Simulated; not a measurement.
# Sc_Mg in MgSc2S4 (Fd-3m), charge +1

One charge state (+1) of a antisite in MgSc2S4 (Fd-3m), run in a cell of 56 host atoms with 1 Mg taken out and 1 Sc put in.

Program: an electronic-structure code. Level of theory: plane-wave PAW DFT, PBEsol and LDA; relaxation and single points of a defect supercell at fixed charge in a uniform background. Results are calculated unless marked as measured.

### Step 1. Set-up

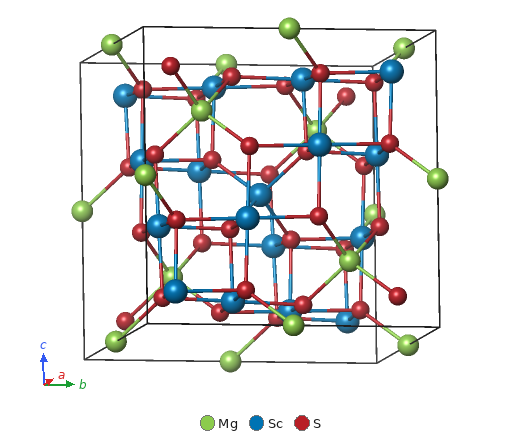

The cell as given, slightly off an axis (magnesium green, scandium blue, sulfur red). Some periodic images of atoms are drawn too.

The cell holds 56 atoms: 7 Mg, 17 Sc and 32 S. Cell: a = 10.581 Å, b = 10.581 Å, c = 10.581 Å, α = 90.0°, β = 90.0°, γ = 90.0°. It derives from MgSc2S4 (space group Fd-3m). Nearest the centre at fractional (0.250, 0.750, 0.750): Sc6 at 0.00 Å, S26 at 2.44 Å, S42 at 2.44 Å, S38 at 2.44 Å, S54 at 2.44 Å, Sc24 at 4.39 Å, Sc13 at 4.39 Å, Sc12 at 4.39 Å. The cell carries charge +1.

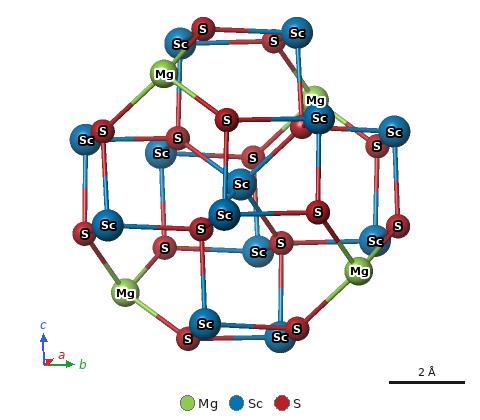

The atoms within 5 Å of the centre.

Known beforehand: the electronic dielectric constant, 6.61, and the static one, 15.67, from a response run on this crystal (DFPT, PBEsol) at that run's own cell.

The cell's shortest repeat is 10.6 Å.

### Step 2. Relaxing the atoms, PBEsol

Each atom starts 0.05 Å or so off its site in a random direction: a symmetric start keeps its symmetry, and would miss off-centre moves and Jahn–Teller distortions. Forces are taken at one point at (¼, ¼, ¼). The cell holds 1 electron fewer than the neutral one, with a uniform background that keeps it neutral on the whole.

qp1.relax/input.yaml

```yaml
crystal:
  lattice:
    - [10.58071308, 0.0, 0.0]
    - [0.0, 10.58071308, 0.0]
    - [0.0, 0.0, 10.58071308]
  atoms:
    - { symbol: Mg, position: [0.0, 0.0, 0.0] }
    - { symbol: Mg, position: [0.0, 0.5, 0.5] }
    - { symbol: Mg, position: [0.5, 0.0, 0.5] }
    - { symbol: Mg, position: [0.5, 0.5, 0.0] }
    - { symbol: Mg, position: [0.25, 0.25, 0.25] }
    - { symbol: Sc, position: [0.25, 0.75, 0.75] }
    - { symbol: Mg, position: [0.75, 0.25, 0.75] }
    - { symbol: Mg, position: [0.75, 0.75, 0.25] }
    - { symbol: Sc, position: [0.125, 0.125, 0.625] }
    - { symbol: Sc, position: [0.125, 0.625, 0.125] }
    - { symbol: Sc, position: [0.625, 0.125, 0.125] }
    - { symbol: Sc, position: [0.625, 0.625, 0.625] }
    - { symbol: Sc, position: [0.375, 0.375, 0.625] }
    - { symbol: Sc, position: [0.375, 0.875, 0.125] }
    - { symbol: Sc, position: [0.875, 0.375, 0.125] }
    - { symbol: Sc, position: [0.875, 0.875, 0.625] }
    - { symbol: Sc, position: [0.375, 0.125, 0.875] }
    - { symbol: Sc, position: [0.375, 0.625, 0.375] }
    - { symbol: Sc, position: [0.875, 0.125, 0.375] }
    - { symbol: Sc, position: [0.875, 0.625, 0.875] }
    - { symbol: Sc, position: [0.125, 0.375, 0.875] }
    - { symbol: Sc, position: [0.125, 0.875, 0.375] }
    - { symbol: Sc, position: [0.625, 0.375, 0.375] }
    - { symbol: Sc, position: [0.625, 0.875, 0.875] }
    - { symbol: S, position: [0.38308278, 0.11691722, 0.11691722] }
    - { symbol: S, position: [0.38308278, 0.61691722, 0.61691722] }
    - { symbol: S, position: [0.88308278, 0.11691722, 0.61691722] }
    - { symbol: S, position: [0.88308278, 0.61691722, 0.11691722] }
    - { symbol: S, position: [0.36691722, 0.36691722, 0.86691722] }
    - { symbol: S, position: [0.36691722, 0.86691722, 0.36691722] }
    - { symbol: S, position: [0.86691722, 0.36691722, 0.36691722] }
    - { symbol: S, position: [0.86691722, 0.86691722, 0.86691722] }
    - { symbol: S, position: [0.36691722, 0.13308278, 0.63308278] }
    - { symbol: S, position: [0.36691722, 0.63308278, 0.13308278] }
    - { symbol: S, position: [0.86691722, 0.13308278, 0.13308278] }
    - { symbol: S, position: [0.86691722, 0.63308278, 0.63308278] }
    - { symbol: S, position: [0.11691722, 0.11691722, 0.38308278] }
    - { symbol: S, position: [0.11691722, 0.61691722, 0.88308278] }
    - { symbol: S, position: [0.61691722, 0.11691722, 0.88308278] }
    - { symbol: S, position: [0.61691722, 0.61691722, 0.38308278] }
    - { symbol: S, position: [0.38308278, 0.38308278, 0.38308278] }
    - { symbol: S, position: [0.38308278, 0.88308278, 0.88308278] }
    - { symbol: S, position: [0.88308278, 0.38308278, 0.88308278] }
    - { symbol: S, position: [0.88308278, 0.88308278, 0.38308278] }
    - { symbol: S, position: [0.13308278, 0.36691722, 0.63308278] }
    - { symbol: S, position: [0.13308278, 0.86691722, 0.13308278] }
    - { symbol: S, position: [0.63308278, 0.36691722, 0.13308278] }
    - { symbol: S, position: [0.63308278, 0.86691722, 0.63308278] }
    - { symbol: S, position: [0.13308278, 0.13308278, 0.86691722] }
    - { symbol: S, position: [0.13308278, 0.63308278, 0.36691722] }
    - { symbol: S, position: [0.63308278, 0.13308278, 0.36691722] }
    - { symbol: S, position: [0.63308278, 0.63308278, 0.86691722] }
    - { symbol: S, position: [0.11691722, 0.38308278, 0.11691722] }
    - { symbol: S, position: [0.11691722, 0.88308278, 0.61691722] }
    - { symbol: S, position: [0.61691722, 0.38308278, 0.61691722] }
    - { symbol: S, position: [0.61691722, 0.88308278, 0.11691722] }
  host:
    repeats: [1, 1, 1]
    atoms:
      - { symbol: Mg, position: [0.0, 0.0, 0.0] }
      - { symbol: Mg, position: [0.0, 0.5, 0.5] }
      # ... 54 more atoms of the perfect host
total_charge: 1
basis:
  ecutwfc: 420
  xc_grid: 2
hamiltonian:
  xc: pbesol
kpoints:
  mp_grid: { grid: [1, 1, 1], shift: [0.25, 0.25, 0.25] }
scf:
  occupations: { method: fixed }
  max_iter: 60
output:
  forces: true
  charged_corrections:
    epsilon: 6.61
    static_epsilon: 15.67
    defect_position: [0.25, 0.75, 0.75]
relax:
  f_tol: 0.02
  max_steps: 80
  random_displacement: { amplitude: 0.05, seed: 1593 }
checkpoint:
  write: "../qp1.relax.run"
  compress: false
  write_wavefunctions: true
  write_every: 100000
```

The run is started by

```
> dft run input.yaml --threads 4 --pin off --max-ram 7536MiB --backend cpu --events-out ev --progress --plain --runs-dir out
```

Numbers of over 12 decimals in the logs are rounded to 6 here.

What it wrote:

```text
[... repeated set-up lines and file paths are left out, and long positions are rounded to six places ...]
Engine: dft, aarch64-unknown-linux-gnu
Pseudopotentials: kind: paw
Pseudopotential: Mg, paw, valence charge 10, recommended cutoff 420 eV (normal), Mg.paw
Pseudopotential: Sc, paw, valence charge 11, recommended cutoff 420 eV (normal), Sc.paw
Pseudopotential: S, paw, valence charge 6, recommended cutoff 420 eV (normal), S.paw
Functional definition: PBEsol
  exchange = pbesol_x
  correlation = pbesol_c
Crystal: 56 atoms, lattice volume = 1184.527 Å³
Basis set: ecut = 420 eV, 23031 PW (Γ), exchange–correlation on 144×144×144 points (8 copies of the dense FFT grid, shifted against one another)
Bands: 280, of which v1, the nominal top of the filled ones, is band 224 counted from 1 (223 counted from 0)
Symmetry: 1 space group operations
k-points: 1
Non-local potential: Mg, projectors of the file, l = 0: 3, l = 1: 2, l = 2: 1
Non-local potential: Sc, projectors of the file, l = 0: 3, l = 1: 2, l = 2: 3, l = 3: 1
Non-local potential: S, projectors of the file, l = 0: 2, l = 1: 2, l = 2: 2
PAW form: soft (Blöchl's): semilocal exchange-correlation on the pseudo side does not see the compensation charge
PAW frozen core: Mg, regenerated for the run's functional, and the local potential with it (the file was generated under x = pbe(κ = 0.804, μ = 0.219515), c = pbe(β = 0.066725))
PAW frozen core: Sc, regenerated for the run's functional, and the local potential with it (the file was generated under x = pbe(κ = 0.804, μ = 0.219515), c = pbe(β = 0.066725))
PAW frozen core: S, regenerated for the run's functional, and the local potential with it (the file was generated under x = pbe(κ = 0.804, μ = 0.219515), c = pbe(β = 0.066725))
PAW one-centre angular grid: Mg, 110 points (default); XC on 64 Gauss nodes
PAW one-centre angular grid: Sc, 590 points (default); XC on 64 Gauss nodes
PAW one-centre angular grid: S, 110 points (default); XC on 64 Gauss nodes
Initial density: superposition of atomic densities (neutral atoms scaled as one to the charged cell's electrons: chi_scale 0, normalization atom), corrected by the library's trained network
Initial wavefunctions: pseudopotential atomic-orbital guess
Functional: x = pbesol(κ = 0.804, μ = 0.123457), c = pbesol(β = 0.046)
SCF iter   1: F=—  HF=-77704.011769 eV  |F-HF|=—  |Δ(HF+E_count)|=         —  Δρ=6.05e-3  dr2=8.88e-1  ethr=1.77e-3  ⟨swp⟩=5.0  Hψ=892  notcnv=0  defer=52
preconditioner: auto → Resta (q_TF=auto, 2.320 Å⁻¹)  ε∞=6.6  [insulator: Δε(μ)=1.799 eV  Ē_g=7.325 eV  n_scr=250 (ndim 8)  ℏωp=17.3 eV  f_vac=0.020  ε∞_Penn≈6.6]
SCF iter   2: F=—  HF=-77703.819761 eV  |F-HF|=—  |Δ(HF+E_count)|=   1.92e-1  Δρ=1.84e-3  dr2=4.37e-2  ethr=1.98e-4  ⟨swp⟩=2.0  Hψ=393  notcnv=0  defer=54
SCF iter   3: F=—  HF=-77703.813601 eV  |F-HF|=—  |Δ(HF+E_count)|=   6.16e-3  Δρ=9.17e-4  dr2=1.16e-2  ethr=9.77e-6  ⟨swp⟩=2.0  Hψ=330  notcnv=0  defer=54
SCF iter   4: F=—  HF=-77703.812214 eV  |F-HF|=—  |Δ(HF+E_count)|=   1.39e-3  Δρ=1.72e-4  dr2=3.84e-4  ethr=2.60e-6  ⟨swp⟩=2.0  Hψ=377  notcnv=0  defer=54
SCF iter   5: F=—  HF=-77703.812769 eV  |F-HF|=—  |Δ(HF+E_count)|=   5.55e-4  Δρ=6.56e-5  dr2=8.90e-5  ethr=8.57e-8  ⟨swp⟩=2.0  Hψ=498  notcnv=0  defer=54
SCF iter   6: F=-77703.812762 eV  HF=-77703.812760 eV  |F-HF|=1.77e-6  |Δ(HF+E_count)|=   8.94e-6  Δρ=1.97e-5  dr2=5.89e-6  ethr=2.23e-9  ⟨swp⟩=3.0  Hψ=970  notcnv=0
SCF 1 converged in 6 iterations: F = -77703.812762 eV  dr2 = 5.89e-6
  greatest PAW one-centre occupation: 1.000 electrons in one spin orbital (limit 2), on the Mg atom at site 1 (counted from 0), in its partial waves of l = 0
relax step   1: F+E_penalty+E_count = -77703.81276177 eV  Δ(F+E_penalty+E_count) = +0.000e0 eV  max|allowed force component| = 1.088e0 eV/Å  Δτ_max = 0.0000 Å  (6 SCF iters, dr2 threshold 1.00e-5 eV, accepted)
[... the SCF cycles and remarks between the steps are left out from here to the last step ...]
relax step   2: F+E_penalty+E_count = -77704.42789007 eV  Δ(F+E_penalty+E_count) = -6.151e-1 eV  max|allowed force component| = 3.393e-1 eV/Å  Δτ_max = 0.1122 Å  (6 SCF iters, dr2 threshold 7.39e-5 eV, accepted)
relax step   3: F+E_penalty+E_count = -77704.55486305 eV  Δ(F+E_penalty+E_count) = -1.270e-1 eV  max|allowed force component| = 5.050e-2 eV/Å  Δτ_max = 0.0664 Å  (6 SCF iters, dr2 threshold 7.19e-6 eV, accepted)
relax step   4: F+E_penalty+E_count = -77704.55364954 eV  Δ(F+E_penalty+E_count) = +1.214e-3 eV  max|allowed force component| = 1.161e-1 eV/Å  Δτ_max = 0.0384 Å  (7 SCF iters, rejected (line search))
SCF iter   1: F=—  HF=-77704.557028 eV  |F-HF|=—  |Δ(HF+E_count)|=         —  Δρ=6.52e-4  dr2=3.24e-3  ethr=1.06e-5  ⟨swp⟩=5.0  Hψ=567  notcnv=0  defer=53
SCF iter   2: F=—  HF=-77704.556666 eV  |F-HF|=—  |Δ(HF+E_count)|=   3.62e-4  Δρ=3.31e-4  dr2=6.31e-4  ethr=7.22e-7  ⟨swp⟩=2.0  Hψ=438  notcnv=0  defer=54
SCF iter   3: F=—  HF=-77704.556708 eV  |F-HF|=—  |Δ(HF+E_count)|=   4.22e-5  Δρ=7.55e-5  dr2=7.62e-5  ethr=1.41e-7  ⟨swp⟩=2.0  Hψ=447  notcnv=0  defer=52
SCF iter   4: F=—  HF=-77704.556331 eV  |F-HF|=—  |Δ(HF+E_count)|=   3.78e-4  Δρ=2.44e-5  dr2=1.23e-5  ethr=1.70e-8  ⟨swp⟩=2.0  Hψ=447  notcnv=0  defer=50
SCF iter   5: F=—  HF=-77704.556335 eV  |F-HF|=—  |Δ(HF+E_count)|=   3.69e-6  Δρ=8.13e-6  dr2=1.78e-6  ethr=2.74e-9  ⟨swp⟩=2.0  Hψ=447  notcnv=0  defer=50
SCF iter   6: F=—  HF=-77704.556335 eV  |F-HF|=—  |Δ(HF+E_count)|=   6.38e-7  Δρ=3.65e-6  dr2=3.20e-7  ethr=3.96e-10  ⟨swp⟩=2.0  Hψ=409  notcnv=0  defer=50
SCF iter   7: F=-77704.556335 eV  HF=-77704.556335 eV  |F-HF|=1.76e-9  |Δ(HF+E_count)|=   7.64e-8  Δρ=1.28e-6  dr2=3.34e-8  ethr=2.23e-11  ⟨swp⟩=4.0  Hψ=911  notcnv=0
SCF 5 converged in 7 iterations: F = -77704.556335 eV  dr2 = 3.34e-8
relax step   5: F+E_penalty+E_count = -77704.55633533 eV  Δ(F+E_penalty+E_count) = -1.472e-3 eV  max|allowed force component| = 6.180e-3 eV/Å  Δτ_max = 0.0100 Å  (7 SCF iters, accepted)
NSCF: frozen V_eff on 1 k-points
the band table was solved once a step of the walk had ended and its energy, with any forces and stress, was formed, with the checks that follow a solve (1208 applications of the Hamiltonian). They found nothing against the state; [...]
SCF converged after 7 iterations
Free energy (F): -77704.556335 eV
Harris-Foulkes:  -77704.556335 eV  (|F-HF|=1.76e-9)
Internal energy: -77704.556335 eV  (E = F + TS)
E sigma→0 (E₀):  -77704.556335 eV
Fermi energy:    5.851195 eV
--- Per-component energies (eV) ---
  E_band       = -5644.666858
  E_kinetic    = 8416.333470
  E_local      = -32631.017772  (includes V_loc(G=0)·N_el)
  E_nonlocal   = 2957.714940
  E_hartree    = 11592.430106
  E_xc         = -5064.771997
  E_vxc        = -5282.705707  (∫ρ·V_xc dr)
  E_paw        = -36490.025167  (= ΣΔE_a)
  E_vpaw       = -2289.852508  (= ΣTr[D̂ρ^β])
  E_aug_tail   = 0.000205  (compensation charges beyond the density's cutoff)
  E_ewald      = -26489.807959
  E_core_change = 4.587839  (= ΣΔE_core)
  E_smearing   = -0.000000  (= −TS)
  E_closure    = 0.000000  (closes the sum)
  E_deformation_potential = 13.645522  (in the stress; not in F)
  Σ components = -77704.556335   (vs F -77704.556335, Δ=0.00e0)
--- Forces (eV/Å), atoms counted from 1 ---
  atom   1  Mg    -0.00105576    -0.00159148    -0.00118370
  atom   2  Mg     0.00003234     0.00175274    -0.00192267
  [... 3 atoms left out ...]
  atom   6  Sc     0.00232608     0.00294385     0.00054126
  [... 5 atoms left out ...]
  atom  12  Sc     0.00048209    -0.00007054    -0.00115671
  atom  13  Sc    -0.00151189     0.00285488     0.00118203
  atom  14  Sc     0.00187641     0.00133253     0.00289089
  [... 3 atoms left out ...]
  atom  18  Sc     0.00049273    -0.00175593    -0.00157537
  [... 2 atoms left out ...]
  atom  21  Sc    -0.00114146     0.00225207     0.00042570
  [... 4 atoms left out ...]
  atom  26  S     -0.00017057    -0.00435424    -0.00181291
  [... 11 atoms left out ...]
  atom  38  S     -0.00523372    -0.00511176     0.00440686
  [... 3 atoms left out ...]
  atom  42  S      0.00076451    -0.00144218     0.00029436
  [... 11 atoms left out ...]
  atom  54  S     -0.00370177    -0.00001658    -0.00171817
  [... 2 atoms left out ...]
  max |Σ_I F_I| component: 4.01e-5 eV/Å
--- Charged-cell corrections in eV (Makov–Payne, q = +1.000 e, ε = 15.670) ---
  F (periodic)     = -77704.556335  (uncorrected; the corrections below are reported, never added to it)
  E_corr1          = +0.123209  (monopole, q²α_M/2εL)
  F Makov-Payne    = -77704.433126  (F + E_corr1; no measured alignment; for a localised charge, not one spread in a band: unchecked)
  no potential alignment in this run, which stands beside a crystal: run the host's input off dft write-host-input, and read the two finished runs by dft place-levels (neither reads a slab, a wire or a sheet, whose cell leaves a vacuum)
--- Band table (eV) ---
  k-point 0: bands = ["-68.3047", "-68.3040", "-68.3038", "-68.3015", [... 272 left out ...] "9.7460", "10.1130", "10.1460", "10.1460"]
--- Relaxed structure (5 steps of the walk, 4 accepted, 0 SCFs on fresh bases) ---
  F+E_penalty+E_count = -77704.55633533 eV   max|allowed force component| = 6.180e-3 eV/Å
  atoms:
    - { symbol: Mg, position: [-0.000211, 0.001043, 0.000563] }
    - { symbol: Mg, position: [-0.000397, 0.498907, 0.498552] }
    [... 3 atoms left out ...]
    - { symbol: Sc, position: [0.250053, 0.749393, 0.748903] }
    [... 5 atoms left out ...]
    - { symbol: Sc, position: [0.629654, 0.624627, 0.624209] }
    - { symbol: Sc, position: [0.376590, 0.371557, 0.624040] }
    - { symbol: Sc, position: [0.376206, 0.875636, 0.127954] }
    [... 3 atoms left out ...]
    - { symbol: Sc, position: [0.376485, 0.624626, 0.371184] }
    [... 2 atoms left out ...]
    - { symbol: Sc, position: [0.125302, 0.371581, 0.875374] }
    [... 4 atoms left out ...]
    - { symbol: S, position: [0.384071, 0.617759, 0.617278] }
    [... 11 atoms left out ...]
    - { symbol: S, position: [0.118461, 0.617752, 0.882880] }
    [... 3 atoms left out ...]
    - { symbol: S, position: [0.382836, 0.882213, 0.881755] }
    [... 11 atoms left out ...]
    - { symbol: S, position: [0.118402, 0.883405, 0.617277] }
    [... 2 atoms left out ...]
```

It took 58 s on 4 threads of Arm Neoverse V2, shared host; peak memory 2.1 GiB.

The steps of the relaxation:

| step | energy less that of the first step (eV) | largest force component (eV/Å) |
| --- | --- | --- |
| 1 | 0.0000 | 1.0875 |
| 2 | -0.6151 | 0.3393 |
| 3 | -0.7421 | 0.0505 |
| 4 | -0.7409 | 0.1161 |
| 5 | -0.7436 | 0.0062 |

Relaxation step 4 was tried and not accepted.

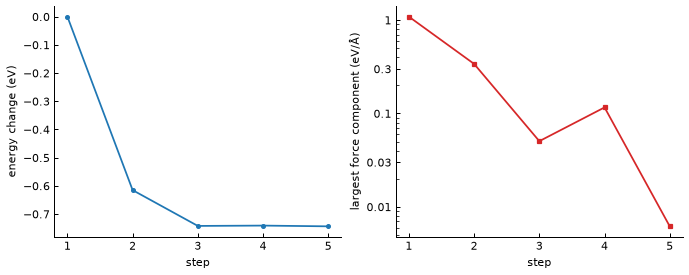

Energy and largest force along the relaxation.

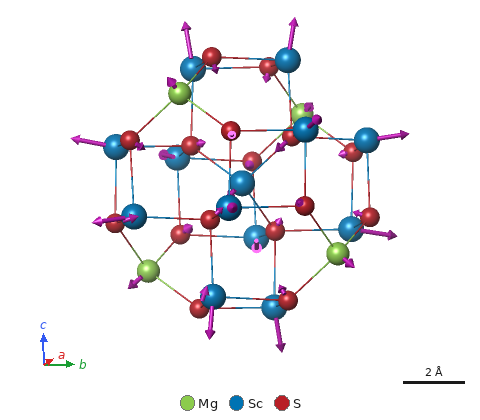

Displacements in the relaxation from the typed sites near the centre, exaggerated, the mean shift taken out; the longest in the cell stands for 0.04 Å.

The atoms that moved most (Å, from the sites as typed, ahead of the random displacement, the mean shift of all atoms taken out):

| atom | dx | dy | dz | length |
| --- | --- | --- | --- | --- |
| Sc10 | -0.005 | -0.005 | 0.041 | 0.042 |
| Sc9 | -0.005 | 0.041 | -0.005 | 0.042 |
| Sc12 | 0.041 | -0.005 | -0.005 | 0.042 |
| Sc13 | 0.009 | -0.038 | -0.007 | 0.039 |
| Sc16 | -0.038 | 0.008 | -0.006 | 0.039 |
| Sc21 | -0.005 | -0.037 | 0.007 | 0.039 |
| Sc22 | -0.007 | 0.008 | -0.037 | 0.038 |
| Sc20 | -0.037 | -0.006 | 0.007 | 0.038 |

The largest force component ends at 0.0062 eV/Å, within the tolerance of 0.02 eV/Å. The energy fell by 0.74 eV, counted from the randomly displaced start.

Neighbours of Sc6 at the end:

| atom | distance (Å) |
| --- | --- |
| S38 | 2.427 |
| S26 | 2.427 |
| S54 | 2.427 |
| S42 | 2.434 |
| S36 | 4.385 |
| S45 | 4.385 |
| S50 | 4.385 |
| S30 | 4.399 |
| S29 | 4.399 |
| S32 | 4.399 |
| S48 | 4.411 |
| S49 | 4.411 |
| S33 | 4.411 |
| S34 | 4.411 |
| S46 | 4.411 |
| S52 | 4.411 |

(Part 1 of 2 ends here.)

[Logs are printed without paths, hosts, clocks, repeated set-up lines and the standing remarks that a program may print on its own settings, such as how far it seeks lower states.]

[Hosts, paths, dates, database ids (printed as entryN), source tags and the programs' standing remarks are cut or masked in the printed files.]

[A defect's name tells the site on which it was built; relaxed atoms can leave that site.]

[For some hosts the program warned that the k-mesh of the response run may be too coarse for force constants and the static dielectric constant; such warnings are not shown here.]
